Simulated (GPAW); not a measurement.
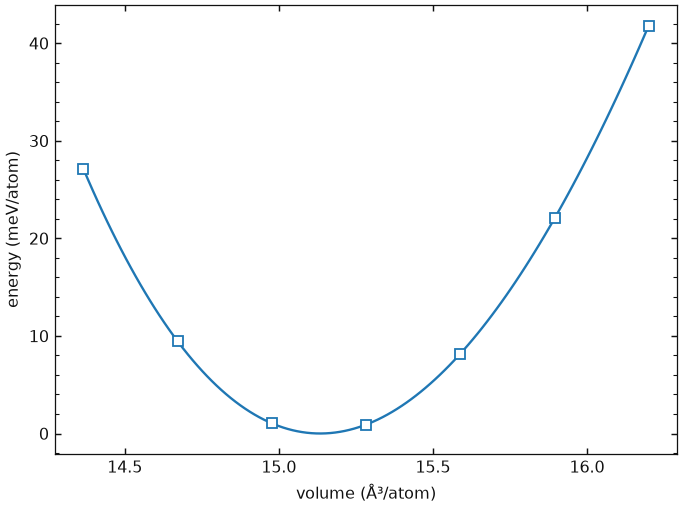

The plot gives the computed energy against volume for ScRu₃, space group I4/mmm (No. 139).

The given structure:
```
CELL_PARAMETERS angstrom
-1.94926 1.94926 4.02229
1.94926 -1.94926 4.02229
1.94926 1.94926 -4.02229
ATOMIC_POSITIONS crystal
Ru 0.50000 0.50000 0.00000
Ru 0.25000 0.75000 0.50000
Ru 0.75000 0.25000 0.50000
Sc 0.00000 0.00000 0.00000
```

How it was computed, with GPAW 26.7.0: PAW DFT in plane waves, on a grid or in atomic orbitals, no spin polarisation; energies at scaled volumes of the given cell, shape and fractions fixed, counted from the fit's minimum, third-order Birch-Murnaghan fit. Level: PBE.

k mesh 10×10×10; occupations Fermi–Dirac; smearing width 0.05 eV; potentials GPAW PAW data sets (gpaw data 1.2.1); wave cutoff 600 eV; program settings basis pw.

From this curve and the settings, what does the calculation give for the pressure at the same points?

The pressure falls from 11.64 GPa at volume 14.37 Å³/atom to −11.98 GPa at 16.20 Å³/atom, and changes sign near 15.12 Å³/atom.

```
volume (Å³/atom)  pressure (GPa)
           14.37           11.64
           14.67            6.54
           14.98            1.96
           15.28           -2.13
           15.59           -5.79
           15.89           -9.06
           16.20          -11.98
```

Note: shape and atomic fractions are frozen while scaling, which makes layered, chain and framework solids too stiff.

Timing: the PBE equation of state behind this (4 atoms in its input) took 13 min of wall time on one thread of AMD EPYC 9R45 (Zen 5). The host was shared, so the time is rough.
